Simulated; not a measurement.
# SnO₂: electron bands by PBEsol and r²SCAN

SnO₂ in the hexagonal space group P6₃/mmc, with a = 3.191 Å and c = 12.585 Å. The same cell and path were run with PBEsol and r²SCAN. Each set has its zero at its own valence-band top.

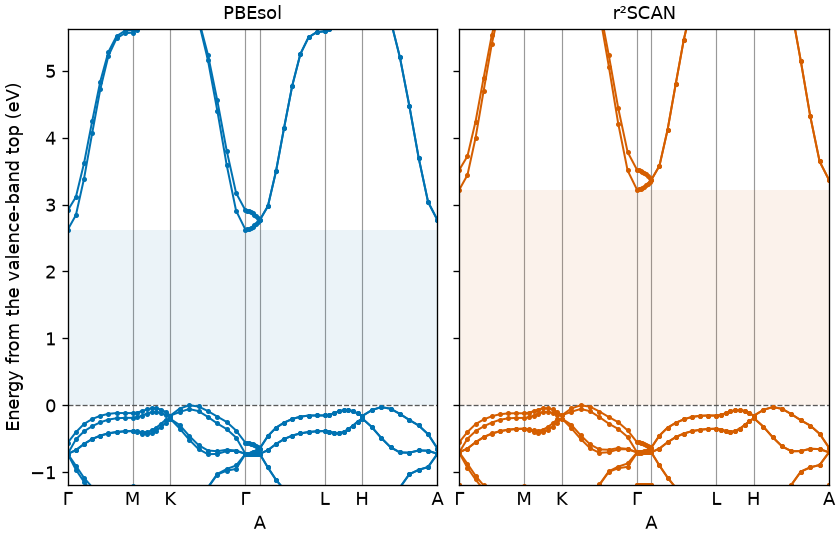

| functional | gap on the path (eV) | smallest vertical gap (eV) | valence top | conduction bottom |
| --- | --- | --- | --- | --- |
| PBEsol | 2.62 | 3.19 | between K and Γ (about 25 % of the way from K) | Γ |
| r²SCAN | 3.22 | 3.77 | between K and Γ (about 25 % of the way from K) | Γ |

r²SCAN gives the widest gap on this path, 3.22 eV, and PBEsol the narrowest, 2.62 eV: 0.60 eV apart. Both band edges stay at the same points. The run leaves out spin–orbit coupling, which for Sn splits and shifts bands noticeably. SnO₂ normally takes another structure (P4₂/mnm).

Values given without a source come from calculations.

Measured cost of the runs behind these results (SCF, dense-mesh levels and bands, from a saved state, SnO2, 6 atoms, k-mesh 9×9×2, cutoff 600 eV, dense mesh 18×18×4), all on 4 threads of Arm Neoverse V1, shared host:

| level | wall time |
| --- | --- |
| PBEsol | 12 s |
| r2SCAN | 17 s |

Each time is that of one step. Some steps read the files of earlier runs, which need not all be listed here.
